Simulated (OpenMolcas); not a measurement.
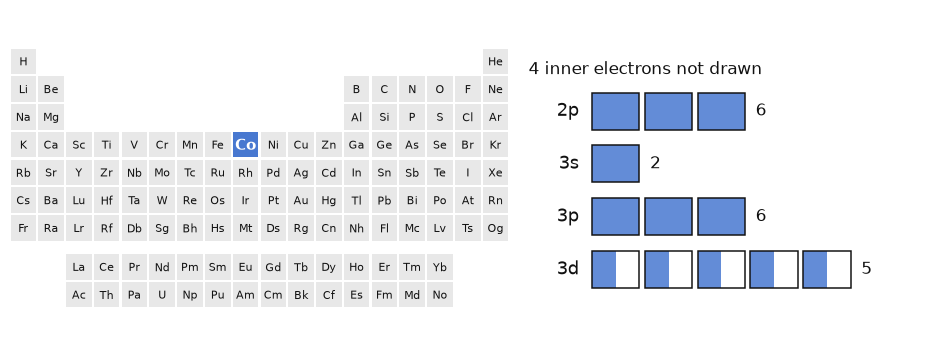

Figure 1. Left, the place of cobalt in the periodic table; right, the outer shells of the leading configuration of the lowest level: a box for each of the 2l + 1 orbitals, shaded by the share of the shell that is filled, with the electron count at the right.

# Run report: Co⁴⁺, multiconfigurational calculation (part 1 of 2)

System: Co⁴⁺, among 2 point charges of −1.5 e at 1.51 Å, linear (D∞h), whose field is part of the energies.
Method: state-averaged CASSCF, active space 5 electrons in the shell 3d, basis ANO-RCC-VDZP, DKH2 scalar Hamiltonian, spin-orbit coupling by RASSI with atomic mean-field integrals (OpenMolcas).

## Input
```
&GATEWAY
Coord
1

Co 0.0 0.0 0.0
Basis=ANO-RCC-VDZP
Group=XYZ
NoMove
AngMom=0.0 0.0 0.0
AMFI
XField
1 Angstrom 0
0.000000 0.000000 1.510000 -1.500000
&SEWARD
&RASSCF
FileOrb=start.orb
Symmetry=1
Spin=6
nActEl=5 0 0
Inactive=3 6
Ras2=5 0
CIRoot=1 1 1
SDav=1
CIMx=300
Iter=120 100
PrWF=0.3
OrbListing=Nothing
MaxOrb=0
>>> COPY $Project.JobIph JOB001
&RASSCF
FileOrb=start.orb
Symmetry=1
Spin=4
nActEl=5 0 0
Inactive=3 6
Ras2=5 0
CIRoot=24 24 1
SDav=24
CIMx=300
Iter=120 100
PrWF=0.3
OrbListing=Nothing
MaxOrb=0
>>> COPY $Project.JobIph JOB002
&RASSCF
FileOrb=start.orb
Symmetry=1
Spin=2
nActEl=5 0 0
Inactive=3 6
Ras2=5 0
CIRoot=75 75 1
SDav=75
CIMx=300
Iter=120 100
PrWF=0.3
OrbListing=Nothing
MaxOrb=0
>>> COPY $Project.JobIph JOB003
&RASSI
NrOfJobIphs=3 1 24 75
1
1 2 3 4 5 6 7 8 9 10 11 12 13 14 15 16 17 18 19 20 21 22 23 24
1 2 3 4 5 6 7 8 9 10 11 12 13 14 15 16 17 18 19 20 21 22 23 24 25 26 27
28 29 30 31 32 33 34 35 36 37 38 39 40 41 42 43 44 45 46 47 48 49 50 51
52 53 54 55 56 57 58 59 60 61 62 63 64 65 66 67 68 69 70 71 72 73 74 75
IphNames
JOB001
JOB002
JOB003
EJob
SpinOrbit
DIPRint=1.0
SOCoupling=1000.0
Subsets=2
Property=9
'ANGMOM' 1 'ANGMOM' 2 'ANGMOM' 3 'MLTPL  1' 1 'MLTPL  1' 2 'MLTPL  1' 3
'AMFI' 1 'AMFI' 2 'AMFI' 3
SOProperty=3
'ANGMOM' 1 'ANGMOM' 2 'ANGMOM' 3
```

The file start.orb holds starting orbitals from an earlier step. A driver script formed the levels outside the program, from RASSI's spin-orbit matrix and the active-space energies, averaged over the components of each term or state.

Hardware: 1 CPU thread, shared host.

Run as:
```bash
OMP_NUM_THREADS=1 MOLCAS_MEM=1689 MOLCAS_PROJECT=a pymolcas a.inp > a.log  # once for each step of the input, in one work folder
```

## Log (extracts)
```
--- SEWARD ---
Basis set label: CO.ANO-RCC...5S4P2D1F.

      Electronic valence basis set:
      ------------------
      Associated Effective Charge  27.000000 au
      Associated Actual Charge     27.000000 au
      Nuclear Model: Point charge

      Shell  nPrim  nBasis  Cartesian Spherical Contaminant
         s      21       5        X
         p      15       4        X
         d      10       2                 X
         f       6       1                 X
                  Relativistic Douglas-Kroll-Hess integrals:
                    - DKH order of Hamiltonian: 2
                    - DKH order of Properties : 0
                  Atomic mean-field integrals
--- RASSCF ---
Wave function specifications:
      -----------------------------

      Number of closed shell electrons          18
      Number of electrons in active shells       5
      Max number of holes in RAS1 space          0
      Max nr of electrons in RAS3 space          0
      Number of inactive orbitals                9
      Number of active orbitals                  5
      Number of secondary orbitals              20
      Spin quantum number                      2.5
      State symmetry                             1
Orbital specifications:
      -----------------------

      Symmetry species                           1   2
                                                ag  au
      Frozen orbitals                            0   0
      Inactive orbitals                          3   6
      Active orbitals                            5   0
      RAS1 orbitals                              0   0
      RAS2 orbitals                              5   0
      RAS3 orbitals                              0   0
      Secondary orbitals                         7  13
      Deleted orbitals                           0   0
      Number of basis functions                 15  19
      Number of CSFs                             1
      Number of root(s) required                 1
      Iter CI   SX   CI       RASSCF       Energy    max ROT     max BLB   max BLB  Level Ln srch  Step   QN
          iter iter root      energy       change     param      element    value   shift minimum  type update
 Nr of preliminary CI iterations:   1
      Total energies have been shifted. Add                -1000.00 au
        1   1    7    1  -391.48419099    0.00E+00  -2.36E-01*   6  12 2 -7.72E-01*  0.00   0.00    SX    NO
        2   1    7    1  -392.21839560   -7.34E-01*  3.33E-02    4  10 2  3.27E-01*  0.00   0.00    SX    NO
        3   1    6    1  -392.24371780   -2.53E-02*  2.63E-02    6  12 2 -6.23E-02*  0.00   0.00    SX    NO
        4   1    6    1  -392.24733601   -3.62E-03*  1.27E-02    4  10 2  4.32E-02*  0.00   0.00    SX    NO
        5   1    6    1  -392.24826277   -9.27E-04* -4.49E-03    6  12 2 -2.19E-02*  0.00   0.65    QN   YES
        6   1    5    1  -392.24865722   -3.94E-04*  1.60E-04    6  12 2 -4.68E-04*  0.00   1.03    QN   YES
        7   1    4    1  -392.24865758   -3.57E-07* -2.84E-05    6  10 1 -3.32E-05   0.00   1.00    QN   YES
        8   1    3    1  -392.24865758   -8.79E-10  -7.76E-06    6  10 1  1.31E-05   0.00   0.76    QN   YES
      Convergence after  8 iterations
        9   1    3    1  -392.24865758   -1.29E-10  -7.76E-06    6   9 1 -3.47E-07   0.00   0.76    QN   YES
      Natural orbitals and occupation numbers for root  1
      sym 1:   1.000000   1.000000   1.000000   1.000000   1.000000
::    RASSCF root number  1 Total energy:  -1392.24865758
--- RASSCF ---
Wave function specifications:
      -----------------------------

      Number of closed shell electrons          18
      Number of electrons in active shells       5
      Max number of holes in RAS1 space          0
      Max nr of electrons in RAS3 space          0
      Number of inactive orbitals                9
      Number of active orbitals                  5
      Number of secondary orbitals              20
      Spin quantum number                      1.5
      State symmetry                             1
Orbital specifications:
      -----------------------

      Symmetry species                           1   2
                                                ag  au
      Frozen orbitals                            0   0
      Inactive orbitals                          3   6
      Active orbitals                            5   0
      RAS1 orbitals                              0   0
      RAS2 orbitals                              5   0
      RAS3 orbitals                              0   0
      Secondary orbitals                         7  13
      Deleted orbitals                           0   0
      Number of basis functions                 15  19
      Number of CSFs                            24
      Number of root(s) required                24
      Iter CI   SX   CI       RASSCF       Energy    max ROT     max BLB   max BLB  Level Ln srch  Step   QN
          iter iter root      energy       change     param      element    value   shift minimum  type update
 Nr of preliminary CI iterations:   1
      Total energies have been shifted. Add                -1000.00 au
        1   1    6    0  -392.00422215    0.00E+00  -1.42E-02    7  14 1 -2.55E-02*  0.00   0.00    SX    NO
        2   1    6    0  -392.00535255   -1.13E-03* -5.33E-03    6  12 2 -2.11E-02*  0.00   0.00    SX    NO
        3   1    6    0  -392.00553337   -1.81E-04*  3.11E-03    6  12 2  9.15E-03*  0.00   0.00    SX    NO
        4   1    5    0  -392.00558288   -4.95E-05*  1.64E-03    6  12 2 -5.12E-03*  0.00   0.00    SX    NO
        5   1    5    0  -392.00559717   -1.43E-05* -5.73E-04    6  12 2  2.73E-03*  0.00   0.65    QN   YES
        6   1    3    0  -392.00560291   -5.74E-06*  1.07E-06    6  12 2  4.84E-06   0.00   1.00    QN   YES
        7   1    2    0  -392.00560291   -2.00E-11   1.90E-07    6  10 1  2.38E-07   0.00   0.99    QN   YES
      Convergence after  7 iterations
        8   1    2    0  -392.00560291   -4.55E-13   1.90E-07    6  10 1 -7.97E-08   0.00   0.99    QN   YES
      Natural orbitals and occupation numbers for root  1
      sym 1:   1.000000   1.000000   0.382369   1.000000   1.617631
      Natural orbitals and occupation numbers for root  2
      sym 1:   1.617631   1.000000   0.382369   1.000000   1.000000
      Natural orbitals and occupation numbers for root  3
      sym 1:   1.285169   0.714831   1.000000   0.714831   1.285169
::    RASSCF root number  1 Total energy:  -1392.07704257
::    RASSCF root number  2 Total energy:  -1392.07704257
::    RASSCF root number  3 Total energy:  -1392.07148912
::    RASSCF root number  4 Total energy:  -1392.07148912
::    RASSCF root number  5 Total energy:  -1392.06481001
::    RASSCF root number  6 Total energy:  -1392.06481001
::    RASSCF root number  7 Total energy:  -1392.05952744
::    RASSCF root number  8 Total energy:  -1392.05952744
::    RASSCF root number  9 Total energy:  -1392.05511955
::    RASSCF root number 10 Total energy:  -1392.05511955
::    RASSCF root number 11 Total energy:  -1392.05467683
::    RASSCF root number 12 Total energy:  -1392.02943933
::    RASSCF root number 13 Total energy:  -1392.02517189
::    RASSCF root number 14 Total energy:  -1392.02517189
::    RASSCF root number 15 Total energy:  -1392.01401294
::    RASSCF root number 16 Total energy:  -1391.98607159
::    RASSCF root number 17 Total energy:  -1391.98607159
::    RASSCF root number 18 Total energy:  -1391.92698454
::    RASSCF root number 19 Total energy:  -1391.91497667
::    RASSCF root number 20 Total energy:  -1391.91497667
::    RASSCF root number 21 Total energy:  -1391.91374281
::    RASSCF root number 22 Total energy:  -1391.91374281
::    RASSCF root number 23 Total energy:  -1391.88672647
::    RASSCF root number 24 Total energy:  -1391.88672647
--- RASSCF ---
Wave function specifications:
      -----------------------------

      Number of closed shell electrons          18
      Number of electrons in active shells       5
      Max number of holes in RAS1 space          0
      Max nr of electrons in RAS3 space          0
      Number of inactive orbitals                9
      Number of active orbitals                  5
      Number of secondary orbitals              20
      Spin quantum number                      0.5
      State symmetry                             1
Orbital specifications:
      -----------------------

      Symmetry species                           1   2
                                                ag  au
      Frozen orbitals                            0   0
      Inactive orbitals                          3   6
      Active orbitals                            5   0
      RAS1 orbitals                              0   0
      RAS2 orbitals                              5   0
      RAS3 orbitals                              0   0
      Secondary orbitals                         7  13
      Deleted orbitals                           0   0
      Number of basis functions                 15  19
      Number of CSFs                            75
      Number of root(s) required                75
      Iter CI   SX   CI       RASSCF       Energy    max ROT     max BLB   max BLB  Level Ln srch  Step   QN
          iter iter root      energy       change     param      element    value   shift minimum  type update
 Nr of preliminary CI iterations:   1
      Total energies have been shifted. Add                -1000.00 au
        1   1    6    0  -391.86060538    0.00E+00  -8.07E-03    7  14 1 -1.47E-02*  0.00   0.00    SX    NO
        2   1    6    0  -391.86102225   -4.17E-04* -3.07E-03    6  12 2 -1.29E-02*  0.00   0.00    SX    NO
        3   1    5    0  -391.86108769   -6.54E-05* -1.79E-03    6  12 2  5.50E-03*  0.00   0.00    SX    NO
        4   1    5    0  -391.86110557   -1.79E-05* -9.39E-04    6  12 2 -3.09E-03*  0.00   0.00    SX    NO
        5   1    5    0  -391.86111069   -5.12E-06* -3.28E-04    6  12 2  1.64E-03*  0.00   0.65    QN   YES
        6   1    3    0  -391.86111274   -2.05E-06*  4.50E-07    7  14 1 -1.15E-06   0.00   1.00    QN   YES
        7   1    2    0  -391.86111274   -4.32E-12  -1.87E-08    4  11 2 -1.19E-07   0.00   1.01    QN   YES
      Convergence after  7 iterations
        8   1    2    0  -391.86111274    1.59E-12  -1.87E-08    4  11 2 -1.19E-08   0.00   1.01    QN   YES
      Natural orbitals and occupation numbers for root  1
      sym 1:   1.210517   1.000000   0.578965   1.000000   1.210517
      Natural orbitals and occupation numbers for root  2
      sym 1:   1.210517   1.000000   0.578965   1.000000   1.210517
      Natural orbitals and occupation numbers for root  3
      sym 1:   1.000000   1.332977   0.334047   1.332977   1.000000
::    RASSCF root number  1 Total energy:  -1391.98752491
::    RASSCF root number  2 Total energy:  -1391.98752491
::    RASSCF root number  3 Total energy:  -1391.98657434
::    RASSCF root number  4 Total energy:  -1391.98657434
::    RASSCF root number  5 Total energy:  -1391.98605532
::    RASSCF root number  6 Total energy:  -1391.98587150
::    RASSCF root number  7 Total energy:  -1391.98587150
::    RASSCF root number  8 Total energy:  -1391.98440156
::    RASSCF root number  9 Total energy:  -1391.98440156
::    RASSCF root number 10 Total energy:  -1391.98332340
::    RASSCF root number 11 Total energy:  -1391.98332340
::    RASSCF root number 12 Total energy:  -1391.97618356
::    RASSCF root number 13 Total energy:  -1391.97618356
::    RASSCF root number 14 Total energy:  -1391.95996163
::    RASSCF root number 15 Total energy:  -1391.95996163
::    RASSCF root number 16 Total energy:  -1391.95954801
::    RASSCF root number 17 Total energy:  -1391.95954801
::    RASSCF root number 18 Total energy:  -1391.95749009
::    RASSCF root number 19 Total energy:  -1391.95296012
::    RASSCF root number 20 Total energy:  -1391.95296012
::    RASSCF root number 21 Total energy:  -1391.94758716
::    RASSCF root number 22 Total energy:  -1391.94758716
::    RASSCF root number 23 Total energy:  -1391.94655292
::    RASSCF root number 24 Total energy:  -1391.94595303
::    RASSCF root number 25 Total energy:  -1391.94595303
::    RASSCF root number 26 Total energy:  -1391.94420208
::    RASSCF root number 27 Total energy:  -1391.94420208
::    RASSCF root number 28 Total energy:  -1391.93993347
::    RASSCF root number 29 Total energy:  -1391.93993347
::    RASSCF root number 30 Total energy:  -1391.92713280
```

(Continued in part 2.) Outcome of the run: converged.

Run time: the OpenMolcas run behind this took 30 s of wall time on one thread (processor not recorded).
